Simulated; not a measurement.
# Geometry relaxation, with input and output: Ti4H3O9 (part 1 of 3)

- system: Ti4H3O9 (slab, 32 atoms in the cell)
- method: DFT PBE+D3(BJ), scalar-relativistic, plane waves, PAW, no spin polarisation

The structure derives from an entry of the Crystallography Open Database. The input holds or restrains some coordinates. Forces given for the steps count only the free coordinates. It belongs to a series of runs on one base structure; here: 1 H2 a cell, upright, over a bridge H-H site.

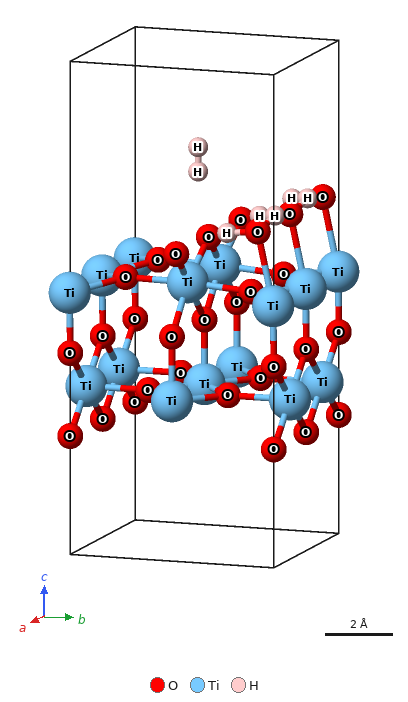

**Figure 1.** The starting structure (ball-and-stick view of the cell of the calculation, with the vacuum cut short, seen slightly off an axis). An atom can appear more than once, as a periodic image.

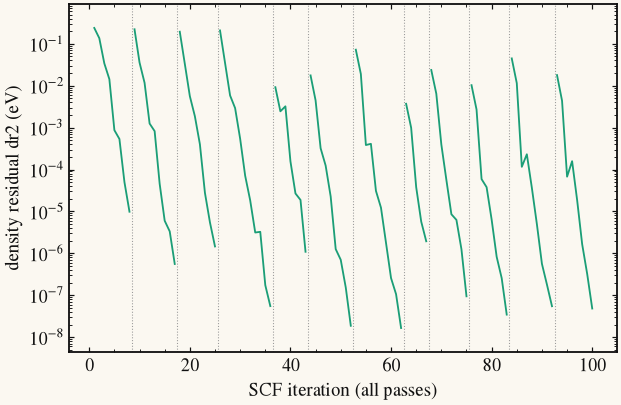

**Figure 2.** Convergence of the self-consistent field: density residual dr2 against the SCF iteration. The dotted lines part the SCF passes of the relaxation: geometry steps, rejected trials and re-solves on a re-selected basis. The 12 passes take 5 to 11 iterations each, 100 in all.

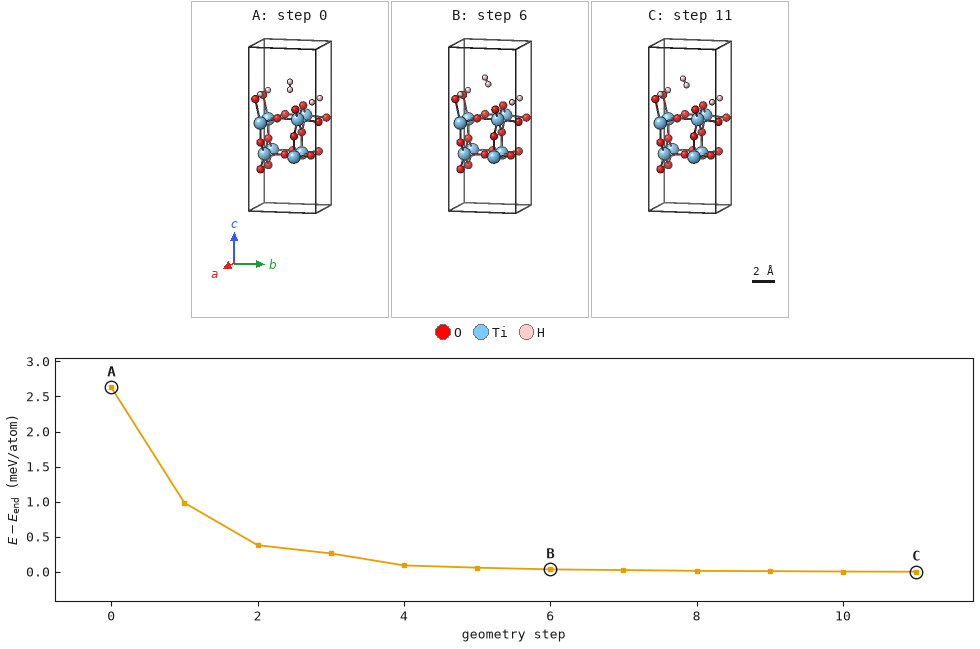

**Figure 3.** Frames of the restrained relaxation (ball-and-stick view of the cell of the calculation, with the vacuum cut short (origin shifted), seen slightly off an axis) above the curves, on which the letters mark them (the first geometry is step 0 here and step 1 in the log).

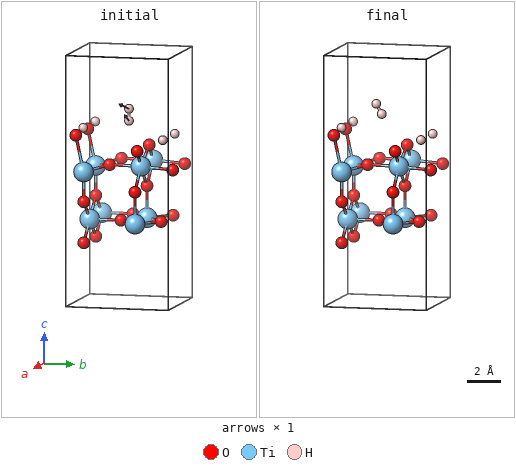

**Figure 4.** Before (left) and after (right) the restrained relaxation, at one scale (ball-and-stick view of the cell of the calculation, with the vacuum cut short (origin shifted), seen slightly off an axis). The black arrows give the displacements, at true length. Over 11 geometry steps the energy falls by 2.6 meV per atom. The largest force component goes from 0.21 to 0.02 eV/Å. The largest move is that of H32, 0.79 Å. Largest moves by element: H 0.79 Å, O 0.01 Å, Ti 0.01 Å. The cell doesn't change. Among the contacts that change: Ti15–O25 2.316 → 2.309 Å, O13–Ti17 2.048 → 2.042 Å, Ti17–O19 2.034 → 2.029 Å. (Atoms are counted from 1 in the order of the input.)

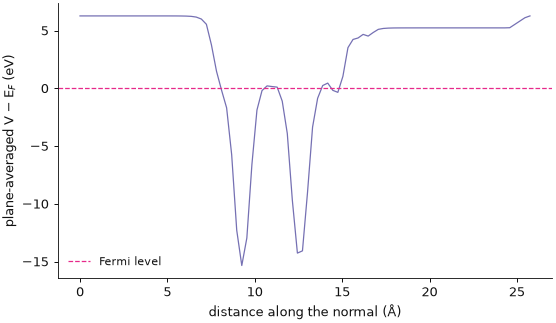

**Figure 5.** Plane average of the electrostatic potential energy of an electron across the cell, from the Fermi level. The vacuum level lies 5.23 eV above the Fermi level on the upper side and 6.27 eV on the lower.

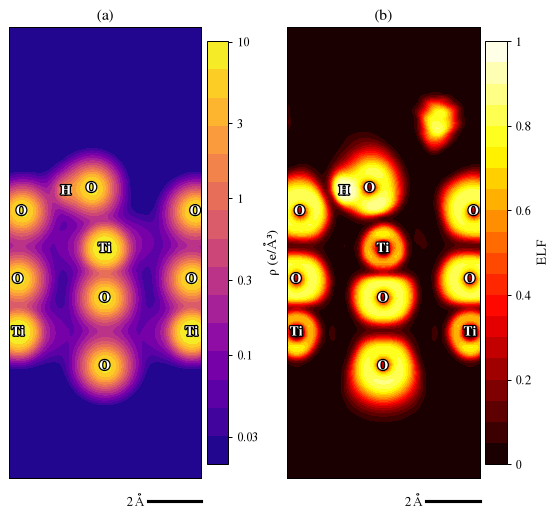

**Figure 6.** (a) valence electron density; (b) electron localisation function on the (100) plane of the calculation cell, a cut from vacuum to vacuum. The section cuts through O, Ti and H sites. Ti–O (1.86 Å): ρ at the midpoint is about 0.91 e/Å³; the ELF is about 0.25 at the midpoint. Ti–O (1.98 Å): the density is about 0.69 e/Å³ at the midpoint; the ELF is about 0.30 at the midpoint. The density dies away to nearly zero in the vacuum. The strong features right at Ti lie inside the PAW spheres (semicore, d or f shells) and say nothing about bonding. The fields are those of the smooth PAW valence density.

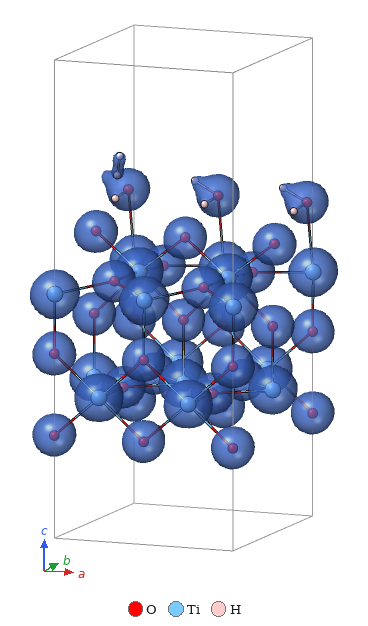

**Figure 7.** Isosurface of the valence electron density at 1.5 e/Å³ (blue), seen slightly off an axis. Sticks mark near contacts. At this value the density breaks into separate islands; it holds about 60 % of the electrons treated as valence (semicore included). It is pinched off along the Ti–O (1.86 Å) and Ti–O (1.91 Å) contacts. On the grid the lowest density along these lines, outside the cores, is 1.8 e/Å³ (H–H, 0.75 Å), 2.1 e/Å³ (O–H, 0.98 Å), 0.91 e/Å³ (Ti–O, 1.86 Å) and 0.81 e/Å³ (Ti–O, 1.91 Å).

These pictures come from the run below.

**Input**
```yaml
crystal:
  lattice:
    - [5.9085268334, 0.0, 0.0]
    - [0.0, 6.5169368715, 0.0]
    - [0.0, 0.0, 26.0383098201]
  atoms:
    - { symbol: O, position: [0.0, 0.0, 0.3072396041] }
    - { symbol: O, position: [0.5, 0.0, 0.3072396041] }
    - { symbol: Ti, position: [0.0, 0.5, 0.3562000891] }
    - { symbol: Ti, position: [0.5, 0.5, 0.3562000891] }
    - { symbol: Ti, position: [0.25, 0.0, 0.3562000891] }
    - { symbol: Ti, position: [0.75, 0.0, 0.3562000891] }
    - { symbol: O, position: [0.25, 0.3043792196, 0.3562000891] }
    - { symbol: O, position: [0.75, 0.3043792196, 0.3562000891] }
    - { symbol: O, position: [0.25, 0.6956207804, 0.3562000891] }
    - { symbol: O, position: [0.75, 0.6956207804, 0.3562000891] }
    - { symbol: O, position: [0.0, 0.0, 0.405160574] }
    - { symbol: O, position: [0.5, 0.0, 0.405160574] }
    - { symbol: O, position: [0.0, 0.5, 0.4323809231] }
    - { symbol: O, position: [0.5, 0.5, 0.4323809231] }
    - { symbol: Ti, position: [0.0035075252, -0.0013628392, 0.4765456546] }
    - { symbol: Ti, position: [0.5035075252, -0.0013628392, 0.4765456546] }
    - { symbol: Ti, position: [0.2512504275, 0.4981727717, 0.486560105] }
    - { symbol: Ti, position: [0.7512504275, 0.4981727717, 0.486560105] }
    - { symbol: O, position: [0.2495162255, 0.8092166728, 0.4802645024] }
    - { symbol: O, position: [0.7495162255, 0.8092166728, 0.4802645024] }
    - { symbol: O, position: [0.2507866784, 0.192995921, 0.4878997902] }
    - { symbol: O, position: [0.7507866784, 0.192995921, 0.4878997902] }
    - { symbol: O, position: [0.0002927136, 0.5212574969, 0.5302677437] }
    - { symbol: O, position: [0.5002927136, 0.5212574969, 0.5302677437] }
    - { symbol: O, position: [0.0036258767, -0.0771814678, 0.5634329917] }
    - { symbol: O, position: [0.5036258767, -0.0771814678, 0.5634329917] }
    - { symbol: H, position: [0.8539865171, -0.039910322, 0.5767612515] }
    - { symbol: H, position: [0.3539865171, -0.039910322, 0.5767612515] }
    - { symbol: H, position: [0.9976821308, 0.7702975957, 0.5590736495] }
    - { symbol: H, position: [0.4976821308, 0.7702975957, 0.5590736495] }
    - { symbol: H, position: [0.175834324, 0.3651936369, 0.5917391822] }
    - { symbol: H, position: [0.175834324, 0.3651936369, 0.6205428951] }
basis:
  ecutwfc: 420
kpoints:
  mp_grid: { grid: [3, 3, 1] }
hamiltonian:
  xc: pbe
  dispersion: d3bj
scf:
  occupations: { method: gaussian, width: 0.05 }
output:
  forces: true
  eigenvalues: true
  write_density: true
  write_potential: true
  elf: true
  volumetric_format: npy
relax:
  adjacent_minimum: "off"
  f_tol: 0.04
  max_steps: 100
  constraints: [{ sites: [0, 1, 2, 3, 4, 5, 6, 7, 8, 9, 10, 11, 12, 13] }]
efield:
  axis: 3
  dipole_correction: true
  ramp_width: 0.04
```

Run as:
```bash
dft run input.yaml --threads 8 --pin off --max-ram 20480MiB --backend cpu --events-out ev --progress --plain --runs-dir out
```

**The program's output**
```
Engine: dft, x86_64-unknown-linux-gnu
Pseudopotentials: kind: paw
Pseudopotential: O, paw, valence charge 6, recommended cutoff 420 eV (normal), O.paw
Pseudopotential: Ti, paw, valence charge 12, recommended cutoff 420 eV (normal), Ti.paw
Pseudopotential: H, paw, valence charge 1, recommended cutoff 420 eV (normal), H.paw
Functional definition: PBE
  parameter kappa = 0.804
  parameter beta = 0.06672455060314922
  exchange = pbe_x(kappa = kappa, mu = beta*pi^2/3)
  correlation = pbe_c(beta = beta)
Crystal: 32 atoms, lattice volume = 1002.618 Å³
Basis set: ecut = 420 eV, 19589 PW (Γ), exchange–correlation on 80×90×360 points (8 copies of the dense FFT grid, shifted against one another)
Bands: 137, of which v1, the nominal top of the filled ones, is band 105 counted from 1 (104 counted from 0)
Symmetry: 1 space group operations
Space group: P1 (ITA 1), of the structure as read, at distance tolerance 1.0e-4 Å
k-points: 5 of 9 (time reversal used)
Non-local potential: O, projectors of the file, l = 0: 2, l = 1: 2, l = 2: 1
Non-local potential: Ti, projectors of the file, l = 0: 3, l = 1: 2, l = 2: 3, l = 3: 1
Non-local potential: H, projectors of the file, l = 0: 2, l = 1: 1
PAW form: soft (Blöchl's): semilocal exchange-correlation on the pseudo side does not see the compensation charge
PAW one-centre angular grid: O, 110 points (default); XC on 64 Gauss nodes
PAW one-centre angular grid: Ti, 590 points (default); XC on 64 Gauss nodes
PAW one-centre angular grid: H, 110 points (default); XC on 64 Gauss nodes
Initial density: superposition of atomic densities (neutral atoms: chi_scale 0, normalization atom), corrected by the library's trained network
Initial wavefunctions: pseudopotential atomic-orbital guess
Functional: x = pbe(κ = 0.804, μ = 0.2195149727645171), c = pbe(β = 0.06672455060314922)
SCF iter   1: F=—  HF=-30341.432672 eV  |F-HF|=—  |Δ(HF+E_count)|=         —  Δρ=3.59e-3  dr2=2.39e-1  ethr=1.77e-3  p=0.347 e·Å  D=6.27e-2 V/Å  ΔV_dip=-1.63 eV  dr2_dipole=3.28e-3  V_vac-E_F(+/−)=4.61/6.24 eV  ⟨swp⟩=6.0  Hψ=2833  notcnv=0  defer=27
efield: sawtooth ramp at fractional position 0.9439 (placed from the atoms, in the widest stretch of the axis that holds none; the zero of the levels goes with the place), width 0.0400; the density the first Hamiltonian is built on has a dipole p = 0.347 e·Å; the dipole correction subtracts the counter field D = 6.27e-2 V/Å, which shifts the + side's vacuum level by -1.63 eV against the − side's; the planar-averaged density in the ramp window peaks in size at 2.3e-6 e/Å³
preconditioner: auto → Resta (q_TF=auto, 2.103 Å⁻¹)  ε∞=3.0  [insulator: Δε(μ)=1.631 eV  Ē_g=10.002 eV  σ=0.050 eV  W_gap=1.00  n_scr=142 (ndim 8)  ℏωp=14.2 eV  f_vac=0.667  D(μ)=0.00/eV (n_scr^D=0)  ε∞_Penn≈3.0  vacuum switching on, ρ_ref=7.3e-3 e/Å³]
SCF iter   2: F=—  HF=-30341.414004 eV  |F-HF|=—  |Δ(HF+E_count)|=   1.87e-2  Δρ=3.56e-3  dr2=1.36e-1  ethr=1.14e-4  p=0.292 e·Å  D=5.26e-2 V/Å  ΔV_dip=-1.37 eV  dr2_dipole=7.40e-3  V_vac-E_F(+/−)=4.92/6.29 eV  ⟨swp⟩=2.0  Hψ=1129  notcnv=0  defer=125
SCF iter   3: F=—  HF=-30341.396309 eV  |F-HF|=—  |Δ(HF+E_count)|=   1.77e-2  Δρ=1.38e-3  dr2=3.40e-2  ethr=6.48e-5  p=0.259 e·Å  D=4.67e-2 V/Å  ΔV_dip=-1.22 eV  dr2_dipole=6.24e-5  V_vac-E_F(+/−)=5.05/6.27 eV  ⟨swp⟩=2.0  Hψ=894  notcnv=0  defer=125
SCF iter   4: F=—  HF=-30341.393772 eV  |F-HF|=—  |Δ(HF+E_count)|=   2.54e-3  Δρ=1.07e-3  dr2=1.43e-2  ethr=1.62e-5  p=0.236 e·Å  D=4.27e-2 V/Å  ΔV_dip=-1.11 eV  dr2_dipole=1.21e-3  V_vac-E_F(+/−)=5.16/6.27 eV  ⟨swp⟩=2.0  Hψ=969  notcnv=0  defer=120
SCF iter   5: F=—  HF=-30341.391583 eV  |F-HF|=—  |Δ(HF+E_count)|=   2.19e-3  Δρ=2.74e-4  dr2=8.68e-4  ethr=6.82e-6  p=0.211 e·Å  D=3.82e-2 V/Å  ΔV_dip=-0.99 eV  dr2_dipole=1.65e-5  V_vac-E_F(+/−)=5.28/6.27 eV  ⟨swp⟩=2.0  Hψ=855  notcnv=0  defer=119
SCF iter   6: F=—  HF=-30341.391594 eV  |F-HF|=—  |Δ(HF+E_count)|=   1.14e-5  Δρ=2.25e-4  dr2=5.35e-4  ethr=4.13e-7  p=0.204 e·Å  D=3.69e-2 V/Å  ΔV_dip=-0.96 eV  dr2_dipole=1.53e-5  V_vac-E_F(+/−)=5.31/6.27 eV  ⟨swp⟩=2.2  Hψ=901  notcnv=0  defer=119
SCF iter   7: F=—  HF=-30341.391529 eV  |F-HF|=—  |Δ(HF+E_count)|=   6.49e-5  Δρ=6.97e-5  dr2=5.00e-5  ethr=2.55e-7  p=0.200 e·Å  D=3.61e-2 V/Å  ΔV_dip=-0.94 eV  dr2_dipole=1.91e-6  V_vac-E_F(+/−)=5.33/6.27 eV  ⟨swp⟩=2.0  Hψ=821  notcnv=0  defer=119
SCF iter   8: F=-30341.391530 eV  HF=-30341.391530 eV  |F-HF|=2.75e-7  |Δ(HF+E_count)|=   3.77e-7  Δρ=3.42e-5  dr2=9.84e-6  ethr=1.90e-8  p=0.199 e·Å  D=3.58e-2 V/Å  ΔV_dip=-0.93 eV  dr2_dipole=4.17e-9  V_vac-E_F(+/−)=5.33/6.26 eV  ⟨swp⟩=20.6  Hψ=7055  notcnv=0
SCF 1 converged in 8 iterations: F = -30341.391530 eV  dr2 = 9.84e-6
  greatest PAW one-centre occupation: 0.999 electrons in one spin orbital (limit 2), on the Ti atom at site 15 (counted from 0), in its partial waves of l = 0
relax step   1: F+E_penalty+E_count = -30341.39152991 eV  Δ(F+E_penalty+E_count) = +0.000e0 eV  max|allowed force component| = 2.052e-1 eV/Å  Δτ_max = 0.0000 Å  (8 SCF iters, dr2 threshold 4.00e-5 eV, accepted)
Initial density: handed on by an earlier stage of this run
Initial wavefunctions: those handed on with the density
iter 1 solved again at ethr=1.07e-4 eV; its pass at ethr=3.10e-3 eV (dr2=2.24e-1 eV) is discarded
SCF iter   1: F=—  HF=-30341.503152 eV  |F-HF|=—  |Δ(HF+E_count)|=         —  Δρ=5.94e-3  dr2=2.22e-1  ethr=1.07e-4  p=0.199 e·Å  D=3.58e-2 V/Å  ΔV_dip=-0.93 eV  dr2_dipole=1.89e-4  V_vac-E_F(+/−)=5.33/6.27 eV  ⟨swp⟩=1.4  Hψ=1904  notcnv=0  defer=76
efield: sawtooth ramp at fractional position 0.9439 (handed on by an earlier solve), width 0.0400; the density the first Hamiltonian is built on has a dipole p = 0.199 e·Å; the dipole correction subtracts the counter field D = 3.58e-2 V/Å, which shifts the + side's vacuum level by -0.93 eV against the − side's; the planar-averaged density in the ramp window peaks in size at 1.1e-6 e/Å³
preconditioner: auto → Resta (q_TF=auto, 2.103 Å⁻¹)  ε∞=3.0  [insulator: Δε(μ)=1.590 eV  Ē_g=9.983 eV  σ=0.050 eV  W_gap=1.00  n_scr=142 (ndim 8)  ℏωp=14.2 eV  f_vac=0.666  D(μ)=0.00/eV (n_scr^D=0)  ε∞_Penn≈3.0  vacuum switching on, ρ_ref=7.2e-3 e/Å³]
SCF iter   2: F=—  HF=-30341.450533 eV  |F-HF|=—  |Δ(HF+E_count)|=   5.26e-2  Δρ=2.44e-3  dr2=3.57e-2  ethr=1.06e-4  p=0.185 e·Å  D=3.34e-2 V/Å  ΔV_dip=-0.87 eV  dr2_dipole=7.12e-5  V_vac-E_F(+/−)=5.40/6.27 eV  ⟨swp⟩=2.0  Hψ=684  notcnv=0  defer=76
SCF iter   3: F=—  HF=-30341.445365 eV  |F-HF|=—  |Δ(HF+E_count)|=   5.17e-3  Δρ=8.69e-4  dr2=1.17e-2  ethr=1.70e-5  p=0.201 e·Å  D=3.62e-2 V/Å  ΔV_dip=-0.94 eV  dr2_dipole=1.05e-4  V_vac-E_F(+/−)=5.32/6.27 eV  ⟨swp⟩=2.4  Hψ=833  notcnv=0  defer=76
SCF iter   4: F=—  HF=-30341.444012 eV  |F-HF|=—  |Δ(HF+E_count)|=   1.35e-3  Δρ=3.24e-4  dr2=1.25e-3  ethr=5.56e-6  p=0.197 e·Å  D=3.55e-2 V/Å  ΔV_dip=-0.92 eV  dr2_dipole=5.44e-5  V_vac-E_F(+/−)=5.34/6.27 eV  ⟨swp⟩=2.0  Hψ=851  notcnv=0  defer=76
SCF iter   5: F=—  HF=-30341.444319 eV  |F-HF|=—  |Δ(HF+E_count)|=   3.07e-4  Δρ=2.48e-4  dr2=8.24e-4  ethr=5.95e-7  p=0.205 e·Å  D=3.70e-2 V/Å  ΔV_dip=-0.96 eV  dr2_dipole=4.48e-7  V_vac-E_F(+/−)=5.31/6.27 eV  ⟨swp⟩=2.4  Hψ=972  notcnv=0  defer=80
SCF iter   6: F=—  HF=-30341.444219 eV  |F-HF|=—  |Δ(HF+E_count)|=   9.96e-5  Δρ=6.41e-5  dr2=4.57e-5  ethr=3.92e-7  p=0.207 e·Å  D=3.74e-2 V/Å  ΔV_dip=-0.97 eV  dr2_dipole=3.76e-6  V_vac-E_F(+/−)=5.29/6.27 eV  ⟨swp⟩=2.0  Hψ=843  notcnv=0  defer=80
SCF iter   7: F=—  HF=-30341.444217 eV  |F-HF|=—  |Δ(HF+E_count)|=   2.37e-6  Δρ=2.56e-5  dr2=5.99e-6  ethr=2.17e-8  p=0.208 e·Å  D=3.76e-2 V/Å  ΔV_dip=-0.98 eV  dr2_dipole=5.45e-10  V_vac-E_F(+/−)=5.29/6.27 eV  ⟨swp⟩=2.2  Hψ=822  notcnv=0  defer=80
SCF iter   8: F=—  HF=-30341.444224 eV  |F-HF|=—  |Δ(HF+E_count)|=   7.38e-6  Δρ=1.79e-5  dr2=3.34e-6  ethr=1.25e-9  p=0.209 e·Å  D=3.76e-2 V/Å  ΔV_dip=-0.98 eV  dr2_dipole=1.26e-9  V_vac-E_F(+/−)=5.29/6.27 eV  ⟨swp⟩=19.2  Hψ=6723  notcnv=0
SCF iter   9: F=-30341.444225 eV  HF=-30341.444225 eV  |F-HF|=3.62e-7  |Δ(HF+E_count)|=   9.59e-7  Δρ=5.97e-6  dr2=5.57e-7  ethr=1.25e-9  p=0.209 e·Å  D=3.77e-2 V/Å  ΔV_dip=-0.98 eV  dr2_dipole=4.94e-8  V_vac-E_F(+/−)=5.29/6.27 eV  ⟨swp⟩=13.0  Hψ=5252  notcnv=0
SCF 2 converged in 9 iterations: F = -30341.444225 eV  dr2 = 5.57e-7
  Residual-converged pass: ⟨swp⟩=1.0  Hψ=705  notcnv=0  max |occ|·‖R‖ = 7.0e-9 eV (tolerance 1.0e-8 eV)  dr2=5.57e-7  dr2_onsite=2.14e-8  max |Δocc| = 1.6e-121
  greatest PAW one-centre occupation: 0.999 electrons in one spin orbital (limit 2), on the Ti atom at site 14 (counted from 0), in its partial waves of l = 0
relax step   2: F+E_penalty+E_count = -30341.44422501 eV  Δ(F+E_penalty+E_count) = -5.270e-2 eV  max|allowed force component| = 1.750e-1 eV/Å  Δτ_max = 0.1979 Å  (9 SCF iters, dr2 threshold 2.63e-6 eV, accepted)
[... from here on the SCF iterations and repeated set-up lines of each step are left out, up to the last step ...]
SCF 3 converged in 8 iterations: F = -30341.463548 eV  dr2 = 1.46e-6
relax step   3: F+E_penalty+E_count = -30341.46354786 eV  Δ(F+E_penalty+E_count) = -1.932e-2 eV  max|allowed force component| = 5.728e-2 eV/Å  Δτ_max = 0.2000 Å  (8 SCF iters, dr2 threshold 1.91e-6 eV, accepted)
SCF 4 converged in 11 iterations: F = -30341.467296 eV  dr2 = 5.51e-8
```

The PBE+D3(BJ) relaxation behind this (32 atoms in its input) took 1.8 min on 8 threads of Intel Xeon Platinum 8488C (Sapphire Rapids), with a peak memory of 3.1 GiB. The host was shared, and the program was a development build.
